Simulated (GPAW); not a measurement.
# LiCl: what the settings do to the optical spectrum, part 2 of 2

How far do the settings move the optical read-outs of LiCl? The cell comes from an older database entry, whose edges can differ from later determinations, mostly by under a per cent.

GPAW 26.7.0; DFT, PBE, plane-wave PAW (GPAW data sets), scalar-relativistic, RPA, optical limit.

So far. Step 6 (Scissors of 1.2 eV): ε∞ goes from 2.73 to 2.57 and the main peak goes from 8.69 to 9.89 eV, at about the same cost with the bands' step included (this step alone took 5.5 s, against 5.3 s).

The database entry behind the starting cell differs from later determinations by our own check (0.1 to 0.3 % short, probably kX units), so it need not match the best structure at ambient conditions.

### Step 7. Scissors of 1.6 eV (continued)

The Im ε has structure finer than the step of the table below, so its rows give means over 1 eV, whole bins alone (the curve runs from 0 to 14.0 eV). Peaks (eV: height): base run 8.0: 3.80, 8.7: 4.19, 11.0: 3.34, 11.9: 3.26; scissors of 1.6 eV 9.6: 3.79, 10.3: 4.18, 12.6: 3.32, 13.6: 3.25.

The runs together. Im ε against photon energy; means over each step:

| photon energy (eV) | base run | scissors of 1.6 eV |
| --- | --- | --- |
| 1 | 0.00544 | 0.00334 |
| 2 | 0.0118 | 0.00705 |
| 3 | 0.0205 | 0.0116 |
| 4 | 0.0348 | 0.0179 |
| 5 | 0.0650 | 0.0278 |
| 6 | 0.210 | 0.0459 |
| 7 | 1.73 | 0.0924 |
| 8 | 3.33 | 0.497 |
| 9 | 3.73 | 2.78 |
| 10 | 3.02 | 3.55 |
| 11 | 2.93 | 3.32 |
| 12 | 3.01 | 3.06 |
| 13 | 2.79 | 2.89 |

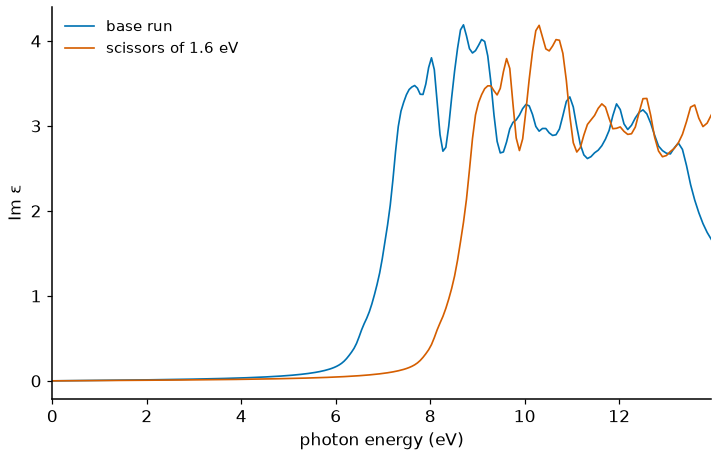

Im ε, plotted against photon energy.

ε∞ goes from 2.73 to 2.52 and the main peak goes from 8.69 to 10.3 eV, at about the same cost with the bands' step included (this step alone took 5.4 s, against 5.3 s).

### Step 8. Scissors of 2 eV

Contents of df.py:

```python
from gpaw.response.df import DielectricFunction

df = DielectricFunction('full.gpw', frequencies={'type': 'nonlinear', 'domega0': 0.03, 'omega2': 8},
                        ecut=50,
                        eta=0.15,
                        nbands=31,
                        eshift=2.0,
                        txt='df.txt')
for direction in ['x']:
    df.get_dielectric_function(xc='RPA', direction=direction, filename=f'df_{direction}.csv')
```

On the command line:

```bash
OMP_NUM_THREADS=1 python df.py
```

Numbers of over 12 decimals in the logs are rounded to 6 here.

Log:

```text
Using integrator: PointIntegrator
NonLinearFrequencyDescriptor(from 0.000 to 61.537 eV, 491 points)
Nonperiodic BCs:  [False False False]
Using integrator: PointIntegrator
NonLinearFrequencyDescriptor(from 0.000 to 61.537 eV, 491 points)
Nonperiodic BCs:  [False False False]

Calculating chi0 body with:
    Ground state adapter containing:
    Number of spins: 1
    Number of kpoints: 1728
    Number of irreducible kpoints: 72
    Number of completely occupied states: 4
    Number of partially occupied states: 4

    Linear response parametrization:
    q_c: [0.0, 0.0, 0.0]
[...]
Calculating chi0 optical extensions with:
    Ground state adapter containing:
    Number of spins: 1
    Number of kpoints: 1728
    Number of irreducible kpoints: 72
    Number of completely occupied states: 4
    Number of partially occupied states: 4

    Linear response parametrization:
    Number of frequency points: 491
    Planewave cutoff: 50.0
    Number of bands: 31
    Number of planewaves: 27
    Broadening (eta): 0.15
Integrating chi0 head and wings.

Symmetries of q_c:
    Direct symmetries (Uq -> q): 48
    Indirect symmetries (TUq -> q): 0
In total 48 allowed symmetries.

72 groups of equivalent kpoints. 95.833333% reduction.

Integral kind: spectral function wings
```

Wall time 5.5 s (1 thread of Arm Neoverse V1, shared host); peak memory 0.19 GiB.

Read-outs, printed or worked out from the files:

- electronic dielectric constant ε∞, mean over x, y and z (by symmetry where fewer were run): 2.472
- main peak of Im epsilon, first axis: 10.69 eV

The Im ε has structure finer than the step of the table below, so its rows give means over 1 eV, whole bins alone (the curve runs from 0 to 14.0 eV). Peaks (eV: height): base run 8.0: 3.80, 8.7: 4.19, 11.0: 3.34, 11.9: 3.26; scissors of 2 eV 10.0: 3.80, 10.7: 4.20, 12.9: 3.33.

The runs together. The Im ε by photon energy; means over each step:

| photon energy (eV) | base run | scissors of 2 eV |
| --- | --- | --- |
| 1 | 0.00544 | 0.00299 |
| 2 | 0.0118 | 0.00629 |
| 3 | 0.0205 | 0.0103 |
| 4 | 0.0348 | 0.0157 |
| 5 | 0.0650 | 0.0237 |
| 6 | 0.210 | 0.0375 |
| 7 | 1.73 | 0.0673 |
| 8 | 3.33 | 0.213 |
| 9 | 3.73 | 1.74 |
| 10 | 3.02 | 3.33 |
| 11 | 2.93 | 3.74 |
| 12 | 3.01 | 3.03 |
| 13 | 2.79 | 2.95 |

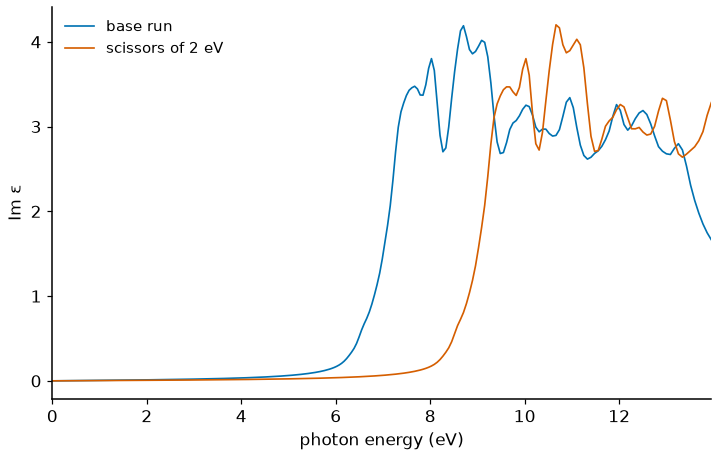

Im ε, plotted against photon energy.

ε∞ goes from 2.73 to 2.47 and the main peak goes from 8.69 to 10.7 eV, at about the same cost with the bands' step included (this step alone took 5.5 s, against 5.3 s).

### Step 9. The ladder

Times include the step that made the bands; memory is that of the last step alone.

Times are for 1 thread of Arm Neoverse V1, shared host. Results by setting:

| no. | run | electronic dielectric constant ε∞, mean over x, y and z (by symmetry where fewer were run) | main peak of Im epsilon, first axis (eV) | time | memory (GiB) |
| --- | --- | --- | --- | --- | --- |
| 1 | dielectric function, RPA | 2.734 | 8.692 | 46 s | 0.19 |
| 2 | scissors of 0.4 eV | 2.674 | 9.094 | 46 s | 0.19 |
| 3 | scissors of 0.8 eV | 2.618 | 9.493 | 47 s | 0.19 |
| 4 | scissors of 1.2 eV | 2.566 | 9.893 | 47 s | 0.19 |
| 5 | scissors of 1.6 eV | 2.517 | 10.29 | 46 s | 0.19 |
| 6 | scissors of 2 eV | 2.472 | 10.69 | 47 s | 0.19 |

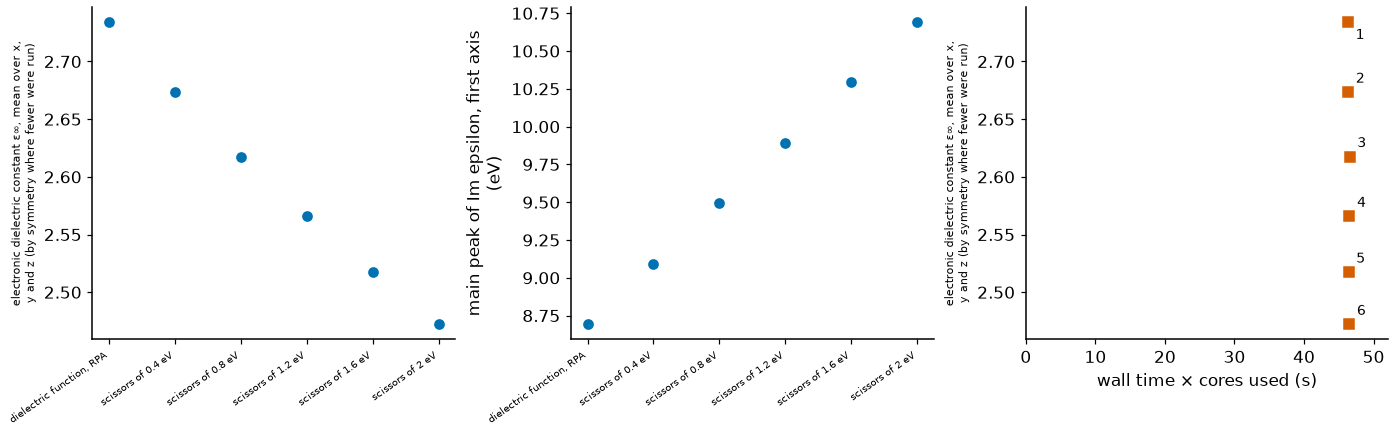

The series as plots; the last panel sets the first result against cost, with the runs numbered as in the table.

### Step 10. Outcome

```
electronic dielectric constant ε∞, mean over x, y and z (by symmetry where fewer were run) (RPA) : 2.73
main peak of Im epsilon, first axis                                                              : 8.69 eV
```

ε∞ moves most in “scissors of 2 eV” (-10 %), “scissors of 1.6 eV” (-8 %) and “scissors of 1.2 eV” (-6 %). On the mesh the gap is 6.32 eV and the least direct gap 6.32 eV. Across the runs of step 9 the electronic dielectric constant ε∞, mean over x, y and z (by symmetry where fewer were run) runs from 2.47 (scissors of 2 eV) to 2.73 (dielectric function, RPA). Excitons and phonon-assisted transitions are missing; PBE gaps are as a rule too small, which pulls the onset down and ε∞ up. The sum runs over mesh points, so small or evenly spaced maxima can still be ripples of the mesh.

[Machine, clock and banner lines and Python warnings are left out of the logs.]

[Logs are printed without paths, hosts, clocks, repeated set-up lines and the standing remarks that a program may print on its own settings, such as how far it seeks lower states.]

[Hosts, paths, dates, database ids (printed as entryN), source tags and the programs' standing remarks are cut or masked in the printed files.]
